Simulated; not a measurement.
**Single-point calculation of Ir**

The run: single-point calculation of Ir (slab, 5 atoms in the cell). Method and program: DFT, PBE, paw_fr, spin-orbit coupling.

The structure derives from a Materials Project entry. Figures and captions count atoms from 1; the log counts them from 0 in places.

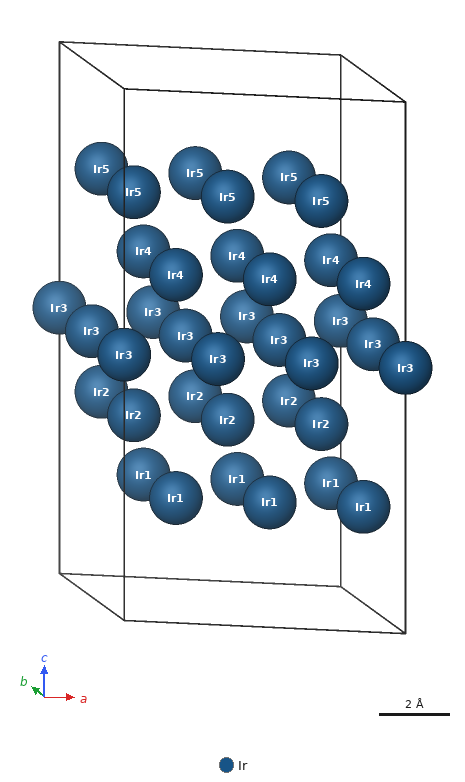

The structure as given in the input (spheres-only view of the 3 × 2 repeat of the cell, with the vacuum cut short, seen slightly off an axis; atoms are numbered from 1 in the order of the input).

The input
```yaml
crystal:
  lattice:
    - [2.7369647136, 0.0, 0.0]
    - [-1.3684823568, 2.3702809712, 0.0]
    - [0.0, 0.0, 23.9388893231]
  atoms:
    - { symbol: Ir, position: [0.6666666667, 0.3333333333, 0.3155645754] }
    - { symbol: Ir, position: [0.3333333333, 0.6666666667, 0.4068904613] }
    - { symbol: Ir, position: [0.0, 0.0, 0.4999999997] }
    - { symbol: Ir, position: [0.6666666667, 0.3333333333, 0.5931095396] }
    - { symbol: Ir, position: [0.3333333333, 0.6666666667, 0.684435424] }
basis:
  ecutwfc: 420
kpoints:
  mp_grid: { grid: [15, 15, 1] }
hamiltonian:
  xc: pbe
  pseudopotentials: { kind: paw_fr }
scf:
  occupations: { method: gaussian, width: 0.1 }
output:
  forces: true
  eigenvalues: true
efield:
  axis: 3
  dipole_correction: true
  ramp_width: 0.04
magnetization:
  noncollinear: true
  spin_orbit: true
```

Hardware: 4 threads of Arm Neoverse V1, 24 GiB of memory available, shared host.

Run as:
```bash
dft run input.yaml --threads 4 --pin off --max-ram 8192MiB --backend cpu --events-out ev --progress --plain --runs-dir out
```

Log
```
Engine: dft, aarch64-unknown-linux-gnu
Pseudopotentials: kind: paw_fr
Pseudopotential: Ir, paw_fr, valence charge 17, recommended cutoff 420 eV (normal), Ir.paw#standard-fr
Functional definition: PBE
  parameter kappa = 0.804
  parameter beta = 0.06672455060314922
  exchange = pbe_x(kappa = kappa, mu = beta*pi^2/3)
  correlation = pbe_c(beta = beta)
non-collinear run that drives no moment, with spin-orbit: no starting moment large enough to seed its density (crystal.atoms[].spin), no starting occupations that ask for one, no magnetisation constraint and no magnetic field, so the semilocal B_xc is pinned to zero
Crystal: 5 atoms, lattice volume = 155.301 Å³
Basis set: ecut = 420 eV, 3039 PW (Γ), exchange–correlation on 40×40×324 points (8 copies of the dense FFT grid, shifted against one another)
Bands: 102, of which v1, the nominal top of the filled ones, is band 85 counted from 1 (84 counted from 0)
Symmetry: 6 space group operations + 6 with time reversal
k-points: 27 of 225 (time reversal used)
Projection manifold: j_resolved (fully-relativistic pseudo-atomic orbitals)
Non-local potential: Ir, projectors of the file, l = 0: 3, l = 1: 4, l = 2: 4, l = 3: 2
PAW form: soft (Blöchl's): semilocal exchange-correlation on the pseudo side does not see the compensation charge
PAW one-centre angular grid: Ir, 590 points (default); XC on 64 Gauss nodes
Initial density: superposition of atomic densities (neutral atoms: chi_scale 0, normalization atom)
Initial wavefunctions: pseudopotential atomic-orbital guess
Functional: x = pbe(κ = 0.804, μ = 0.2195149727645171), c = pbe(β = 0.06672455060314922)
iter 1 solved again at ethr=2.11e-3 eV; its pass at ethr=3.10e-3 eV (dr2=1.79e0 eV) is discarded
SCF iter   1: F=—  HF=-59834.595068 eV  |F-HF|=—  |Δ(HF+E_count)|=         —  Δρ=3.30e-2  dr2=1.84e0  dr2_m=0.00e0 (ungated)  ethr=2.11e-3  |M|=0.00e0 ∫|m|=0.00e0 μB  |m|>n=0.0e0 m-floor=0.0e0 τ_xc=0.0e0  β_m=1.00  p=0.000 e·Å  D=5.80e-14 V/Å  ΔV_dip=-0.00 eV  dr2_dipole=2.24e-9  V_vac-E_F(+/−)=6.54/6.54 eV  ⟨swp⟩=1.4  Hψ=18420  notcnv=0
efield: sawtooth ramp at fractional position 0.9800 (placed from the atoms, in the widest stretch of the axis that holds none; the zero of the levels goes with the place), width 0.0400; the density the first Hamiltonian is built on has a dipole p = 0.000 e·Å; the dipole correction subtracts the counter field D = 5.80e-14 V/Å, which shifts the + side's vacuum level by -0.00 eV against the − side's; the planar-averaged density in the ramp window peaks in size at 1.4e-6 e/Å³
preconditioner: auto → LDOS  [metal: Δε(μ)=0.068 eV  Ē_g=6.414 eV  σ=0.100 eV  W_gap=0.36  n_scr=18 (ndim 8)  ℏωp=20.0 eV  f_vac=0.481  D(μ)=4.62/eV (n_scr^D=16)  β→1.0]
spin=Noncollinear: LDOS preconditioning applied to the charge; magnetization (m_x, m_y, m_z) channels mix plain (no charge-response kernel on spin).
SCF iter   2: F=—  HF=-59834.641371 eV  |F-HF|=—  |Δ(HF+E_count)|=   4.63e-2  Δρ=2.79e-2  dr2=2.08e0  dr2_m=0.00e0 (ungated)  ethr=2.11e-3  |M|=0.00e0 ∫|m|=0.00e0 μB  |m|>n=0.0e0 m-floor=0.0e0 τ_xc=0.0e0  β_m=0.77  p=-0.000 e·Å  D=-5.11e-6 V/Å  ΔV_dip=0.00 eV  dr2_dipole=5.12e-9  V_vac-E_F(+/−)=5.46/5.46 eV  ⟨swp⟩=3.4  Hψ=5977  notcnv=0  defer=29
SCF iter   3: F=—  HF=-59834.107296 eV  |F-HF|=—  |Δ(HF+E_count)|=   5.34e-1  Δρ=4.30e-3  dr2=7.03e-2  dr2_m=0.00e0 (ungated)  ethr=2.11e-3  |M|=0.00e0 ∫|m|=0.00e0 μB  |m|>n=0.0e0 m-floor=0.0e0 τ_xc=0.0e0  β_m=0.74  p=0.000 e·Å  D=3.24e-6 V/Å  ΔV_dip=-0.00 eV  dr2_dipole=6.37e-11  V_vac-E_F(+/−)=5.80/5.80 eV  ⟨swp⟩=2.2  Hψ=4827  notcnv=0  defer=215
SCF iter   4: F=—  HF=-59834.094800 eV  |F-HF|=—  |Δ(HF+E_count)|=   1.25e-2  Δρ=1.71e-3  dr2=9.62e-3  dr2_m=0.00e0 (ungated)  ethr=8.27e-5  |M|=0.00e0 ∫|m|=0.00e0 μB  |m|>n=0.0e0 m-floor=0.0e0 τ_xc=0.0e0  β_m=0.63  p=0.000 e·Å  D=9.07e-7 V/Å  ΔV_dip=-0.00 eV  dr2_dipole=7.17e-9  V_vac-E_F(+/−)=5.60/5.60 eV  ⟨swp⟩=2.9  Hψ=5132  notcnv=0  defer=224
SCF iter   5: F=—  HF=-59834.093025 eV  |F-HF|=—  |Δ(HF+E_count)|=   1.77e-3  Δρ=4.42e-4  dr2=2.83e-4  dr2_m=0.00e0 (ungated)  ethr=1.13e-5  |M|=0.00e0 ∫|m|=0.00e0 μB  |m|>n=0.0e0 m-floor=0.0e0 τ_xc=0.0e0  β_m=0.73  p=-0.000 e·Å  D=-8.08e-7 V/Å  ΔV_dip=0.00 eV  dr2_dipole=1.24e-10  V_vac-E_F(+/−)=5.55/5.55 eV  ⟨swp⟩=2.5  Hψ=4220  notcnv=0  defer=224
SCF iter   6: F=—  HF=-59834.093148 eV  |F-HF|=—  |Δ(HF+E_count)|=   1.23e-4  Δρ=1.50e-4  dr2=1.01e-4  dr2_m=0.00e0 (ungated)  ethr=3.33e-7  |M|=0.00e0 ∫|m|=0.00e0 μB  |m|>n=0.0e0 m-floor=0.0e0 τ_xc=0.0e0  β_m=0.74  p=-0.000 e·Å  D=-4.60e-7 V/Å  ΔV_dip=0.00 eV  dr2_dipole=2.14e-10  V_vac-E_F(+/−)=5.52/5.52 eV  ⟨swp⟩=3.2  Hψ=5251  notcnv=0  defer=224
SCF iter   7: F=—  HF=-59834.093166 eV  |F-HF|=—  |Δ(HF+E_count)|=   1.77e-5  Δρ=4.98e-5  dr2=6.74e-6  dr2_m=0.00e0 (ungated)  ethr=1.19e-7  |M|=0.00e0 ∫|m|=0.00e0 μB  |m|>n=0.0e0 m-floor=0.0e0 τ_xc=0.0e0  β_m=0.71  p=-0.000 e·Å  D=-6.35e-7 V/Å  ΔV_dip=0.00 eV  dr2_dipole=1.92e-11  V_vac-E_F(+/−)=5.50/5.50 eV  ⟨swp⟩=2.5  Hψ=3766  notcnv=0  defer=224
SCF iter   8: F=—  HF=-59834.093513 eV  |F-HF|=—  |Δ(HF+E_count)|=   3.47e-4  Δρ=1.71e-5  dr2=4.34e-7  dr2_m=0.00e0 (ungated)  ethr=7.92e-9  |M|=0.00e0 ∫|m|=0.00e0 μB  |m|>n=0.0e0 m-floor=0.0e0 τ_xc=0.0e0  β_m=0.83  p=-0.000 e·Å  D=-1.26e-7 V/Å  ΔV_dip=0.00 eV  dr2_dipole=2.26e-13  V_vac-E_F(+/−)=5.50/5.50 eV  ⟨swp⟩=2.3  Hψ=4128  notcnv=0  defer=224
SCF iter   9: F=-59834.093513 eV  HF=-59834.093513 eV  |F-HF|=5.43e-9  |Δ(HF+E_count)|=   4.27e-7  Δρ=4.37e-6  dr2=2.20e-8  dr2_m=0.00e0 (ungated)  ethr=1.18e-10  |M|=0.00e0 ∫|m|=0.00e0 μB  |m|>n=0.0e0 m-floor=0.0e0 τ_xc=0.0e0  p=-0.000 e·Å  D=-2.02e-8 V/Å  ΔV_dip=0.00 eV  dr2_dipole=1.40e-11  V_vac-E_F(+/−)=5.50/5.50 eV  ⟨swp⟩=14.2  Hψ=14010  notcnv=0
SCF 1 converged in 9 iterations: F = -59834.093513 eV  dr2 = 2.20e-8
  greatest PAW one-centre occupation: 1.000 electrons in one spin orbital (limit 2), on the Ir atom at site 2 (counted from 0), in its partial waves of l = 0
SCF converged after 9 iterations
Magnetization: |M| = 0.0000 μB,  M = (+0.0000, +0.0000, +0.0000) μB
Absolute magnetization: 0.0000 μB (∫|m|)
  site 0: m = (+0.0000, +0.0000, +0.0000) μB, |m| = 0.0000 μB  (R = 1.11 Å)
  site 1: m = (+0.0000, +0.0000, +0.0000) μB, |m| = 0.0000 μB  (R = 1.11 Å)
  site 2: m = (+0.0000, +0.0000, +0.0000) μB, |m| = 0.0000 μB  (R = 1.13 Å)
  site 3: m = (+0.0000, +0.0000, +0.0000) μB, |m| = 0.0000 μB  (R = 1.11 Å)
  site 4: m = (+0.0000, +0.0000, +0.0000) μB, |m| = 0.0000 μB  (R = 1.11 Å)
Free energy (F): -59834.093513 eV
Harris-Foulkes:  -59834.093513 eV  (|F-HF|=5.43e-9)
Internal energy: -59834.066178 eV  (E = F + TS)
E sigma→0 (E₀):  -59834.079845 eV
Entropy (-TS):   -0.027335 eV (-5.467 meV/atom)
Fermi energy:    8.763303 eV
Dipole field:    D = -0.000006 V/Å  (p = -0.000005 e·Å, saw-weighted, corrected)
Work function:   Φ+ = 5.4961 eV   Φ− = 5.4960 eV
Levels:          The Fermi level and band energies are counted from a zero that moves with the ramp; work functions are not
--- Per-component energies (eV) ---
  E_band       = -1860.510849
  E_kinetic    = 3103.176611
  E_local      = -124379.737689  (includes V_loc(G=0)·N_el)
  E_nonlocal   = 323.406095
  E_hartree    = 60865.710261
  E_xc         = -1334.633718
  E_vxc        = -1493.940897  (∫ρ·V_xc dr)
  E_paw        = -46243.858797  (= ΣΔE_a)
  E_vpaw       = -1144.847500  (= ΣTr[D̂ρ^β])
  E_aug_tail   = 0.000304  (compensation charges beyond the density's cutoff)
  E_efield     = 0.000000  (sawtooth field / dipole correction)
  E_vefield    = 0.000000  (∫n·V_field dr)
  E_ewald      = 47831.870755
  E_smearing   = -0.027335  (= −TS)
  E_closure    = -0.000000  (closes the sum)
  Σ components = -59834.093513   (vs F -59834.093513, Δ=0.00e0)
--- Forces (eV/Å), atoms counted from 1 ---
  atom   1  Ir     0.00000000    -0.00000000    -0.08456644
  atom   2  Ir     0.00000000    -0.00000000     0.04274863
  atom   3  Ir     0.00000000    -0.00000000     0.00000876
  atom   4  Ir     0.00000000     0.00000000    -0.04276025
  atom   5  Ir     0.00000000     0.00000000     0.08457125
  max |Σ_I F_I| component: 1.95e-6 eV/Å
--- Band table (eV; the first three rows and the last of 27) ---
  k-point 0: bands = ["-83.9122", "-83.9122", "-83.9054", "-83.9054", "-83.8379", "-83.8379", "-83.3838", "-83.3838", "-83.3838", "-83.3838", "-50.7443", "-50.7443", "-50.7072", "-50.7072", "-50.6050", "-50.6050", "-50.1700", "-50.1700", "-50.1700", "-50.1700", "-37.4408", "-37.4408", "-37.2640", "-37.2640", "-36.9852", "-36.9852", "-36.9647", "-36.9647", "-36.9434", "-36.9434", "-36.8444", "-36.8444", "-36.5726", "-36.5726", "-36.5626", "-36.5626", "-36.4407", "-36.4407", "-36.4407", "-36.4407", "-1.7982", "-1.7982", "-0.7886", "-0.7886", "0.4451", "0.4451", "1.0326", "1.0326", "1.1008", "1.1008", "4.4756", "4.4756", "4.5214", "4.5214", "4.6850", "4.6850", "4.6915", "4.6915", "4.7138", "4.7138", "5.0377", "5.0377", "5.2592", "5.2592", "5.2884", "5.2884", "5.3729", "5.3729", "5.5844", "5.5844", "5.6390", "5.6390", "6.0381", "6.0381", "6.1238", "6.1238", "6.2755", "6.2755", "7.6457", "7.6457", "7.6465", "7.6465", "7.7349", "7.7349", "7.9267", "7.9267", "8.0496", "8.0496", "8.1933", "8.1933", "8.5543", "8.5543", "8.7816", "8.7816", "8.9023", "8.9023", "9.3615", "9.3615", "9.4022", "9.4022", "9.8793", "9.8793"]
  k-point 1: bands = ["-83.9102", "-83.9102", "-83.9036", "-83.9036", "-83.8364", "-83.8364", "-83.3821", "-83.3821", "-83.3821", "-83.3821", "-50.7478", "-50.7478", "-50.7118", "-50.7118", "-50.6109", "-50.6109", "-50.1754", "-50.1754", "-50.1745", "-50.1745", "-37.4399", "-37.4399", "-37.2677", "-37.2677", "-37.0054", "-37.0054", "-36.9831", "-36.9831", "-36.9499", "-36.9499", "-36.8641", "-36.8641", "-36.5775", "-36.5775", "-36.5689", "-36.5689", "-36.4595", "-36.4595", "-36.4588", "-36.4588", "-1.6294", "-1.6294", "-0.6250", "-0.6250", "0.6103", "0.6103", "1.1936", "1.1936", "1.2684", "1.2684", "4.3666", "4.3666", "4.4404", "4.4404", "4.5120", "4.5120", "4.7224", "4.7224", "4.8103", "4.8103", "4.9944", "4.9944", "5.2780", "5.2780", "5.2967", "5.2967", "5.3836", "5.3836", "5.5991", "5.5991", "5.6741", "5.6741", "5.8885", "5.8885", "6.1726", "6.1726", "6.3260", "6.3260", "7.4359", "7.4359", "7.4822", "7.4822", "7.6731", "7.6731", "7.8219", "7.8219", "7.8666", "7.8666", "8.1686", "8.1686", "8.2886", "8.2886", "8.7118", "8.7118", "9.1156", "9.1156", "9.5331", "9.5331", "9.8780", "9.8780", "10.5359", "10.5359"]
  k-point 2: bands = ["-83.9047", "-83.9047", "-83.8987", "-83.8987", "-83.8323", "-83.8323", "-83.3774", "-83.3774", "-83.3774", "-83.3774", "-50.7576", "-50.7576", "-50.7248", "-50.7248", "-50.6275", "-50.6275", "-50.1900", "-50.1900", "-50.1883", "-50.1883", "-37.4379", "-37.4379", "-37.2807", "-37.2807", "-37.0619", "-37.0619", "-37.0335", "-37.0335", "-36.9740", "-36.9740", "-36.9114", "-36.9114", "-36.5994", "-36.5994", "-36.5920", "-36.5920", "-36.5072", "-36.5072", "-36.5011", "-36.5011", "-1.1462", "-1.1462", "-0.1662", "-0.1662", "1.0630", "1.0630", "1.6342", "1.6342", "1.7305", "1.7305", "3.9570", "3.9570", "4.1959", "4.1959", "4.3174", "4.3174", "4.5808", "4.5808", "4.7188", "4.7188", "4.9869", "4.9869", "5.1969", "5.1969", "5.3558", "5.3558", "5.4494", "5.4494", "5.6217", "5.6217", "5.8459", "5.8460", "5.9516", "5.9516", "6.3172", "6.3172", "6.5164", "6.5164", "6.9024", "6.9024", "7.2088", "7.2088", "7.3036", "7.3036", "7.5265", "7.5265", "7.8640", "7.8640", "8.1094", "8.1094", "8.3750", "8.3750", "9.0850", "9.0850", "9.3060", "9.3060", "9.6677", "9.6677", "10.7528", "10.7528", "11.7599", "11.7599"]
  k-point 26: bands = ["-83.8602", "-83.8602", "-83.8602", "-83.8602", "-83.8003", "-83.8003", "-83.3400", "-83.3400", "-83.3400", "-83.3400", "-50.8274", "-50.8274", "-50.8273", "-50.8273", "-50.7662", "-50.7662", "-50.3005", "-50.3005", "-50.2997", "-50.2997", "-37.4898", "-37.4898", "-37.4584", "-37.4584", "-37.4486", "-37.4486", "-37.3414", "-37.3414", "-37.2077", "-37.2077", "-37.1917", "-37.1917", "-36.9322", "-36.9322", "-36.8899", "-36.8899", "-36.7186", "-36.7186", "-36.6935", "-36.6935", "2.6060", "2.6060", "2.6657", "2.6657", "2.6775", "2.6775", "3.1791", "3.1791", "3.2024", "3.2024", "3.2944", "3.2944", "3.4725", "3.4725", "3.7473", "3.7473", "3.7627", "3.7627", "4.5626", "4.5626", "4.8129", "4.8129", "4.9016", "4.9016", "5.3467", "5.3467", "5.7677", "5.7677", "5.8160", "5.8160", "6.1421", "6.1421", "6.9952", "6.9952", "7.0681", "7.0681", "7.3959", "7.3959", "7.7278", "7.7278", "8.8295", "8.8295", "8.8354", "8.8354", "9.1991", "9.1991", "9.2777", "9.2777", "9.3024", "9.3024", "13.9999", "13.9999", "14.0174", "14.0174", "14.2114", "14.2114", "14.8822", "14.8822", "14.9391", "14.9391", "15.7607", "15.7607"]
```

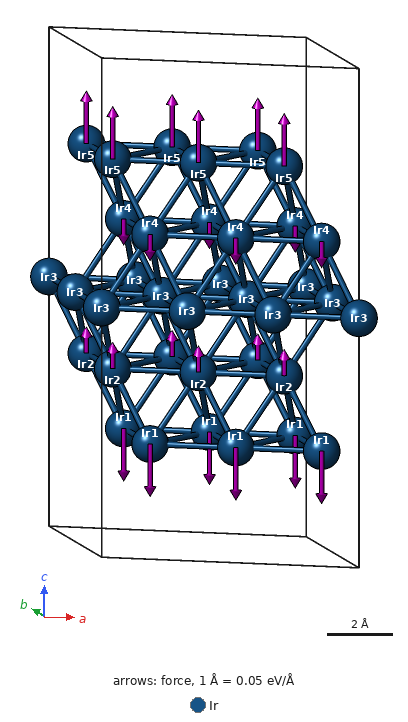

Forces on the atoms as pink arrows (ball-and-stick view of the 3 × 2 repeat of the cell, with the vacuum cut short, seen slightly off an axis; atoms are numbered from 1 in the order of the input). The largest act on Ir1, Ir5 (0.08 eV/Å); Ir2, Ir4 (0.04 eV/Å). The geometry is not a stationary point of this energy.

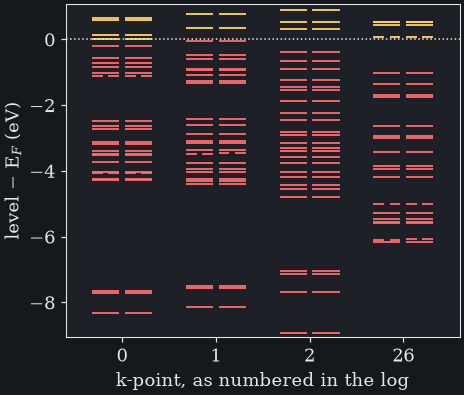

Kohn–Sham levels near the Fermi level (dotted) at the few k-points that the log prints; levels within 0.02 eV of each other stand side by side. The system is metallic on the full mesh.

Summary

| quantity | value |
| --- | --- |
| outcome | converged |
| electrons treated | 85 |
| free energy | −59834.0935 eV |
| Fermi energy | 8.763 eV |
| gap on the k-point mesh | none (metallic) |
| net moment of the cell | 0.00 μB |
| integrated absolute moment | 0.00 μB |
| largest force (length of the vector) | 0.085 eV/Å |
| wall time | 43 s (CPU time 2.9 min) |
| peak memory | 1.6 GiB |

Notes

Settings chosen away from the usual ones: hamiltonian.pseudopotentials set to {"kind": "paw_fr"}; magnetization set to {"noncollinear": true, "spin_orbit": true}.
